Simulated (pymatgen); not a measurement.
# From powder lines to a crystal structure

A compound of lead and selenium in the ratio 1 : 1, with a density of 8.29 g/cm³, gives this powder pattern with Co Kα₁ radiation (1.7890 Å). What is its structure?

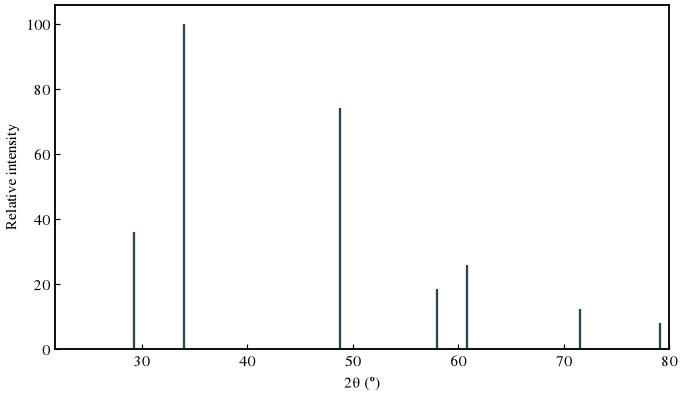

## Solution

1. With Co Kα₁ radiation (1.7890 Å) the first seven lines stand at 2θ = 29.32°, 33.99°, 48.83°, 57.98°, 60.82°, 71.54° and 79.13°. Their sin² θ stand to each other as 3, 4, 8, 11, 12, 16 and 19, sums of three squares. Only lines with all indices odd or all even occur, so the lattice is face-centred cubic, with a = 6.121 Å.
2. A formula unit weighs 286.2 g/mol. With the density of 8.29 g/cm³ the cell holds ρa³N_A/M = 4.00 of them, so four.
3. Four lead atoms on a face-centred lattice leave two likely places for the four selenium atoms: halfway along the edges (rock salt) or at a quarter of the cell's diagonals (zinc blende). In rock salt the two kinds scatter in phase for (200) and in opposite phase for (111); in zinc blende it is (200) that they weaken. Counting electrons, (200) should have about 3.2 times the intensity of (111) in rock salt and 0.16 times in zinc blende. The pattern shows 2.8, so it is rock salt.

PbSe has the rock salt structure, space group Fm3̄m, a = 6.121 Å. Each atom has six neighbours of the other kind at a/2 = 3.06 Å. (The pattern is a simulation.)

Measured cost: 3.1 s on 1 thread of Arm Neoverse N1, shared host (pymatgen, X-ray powder pattern, PbSe).
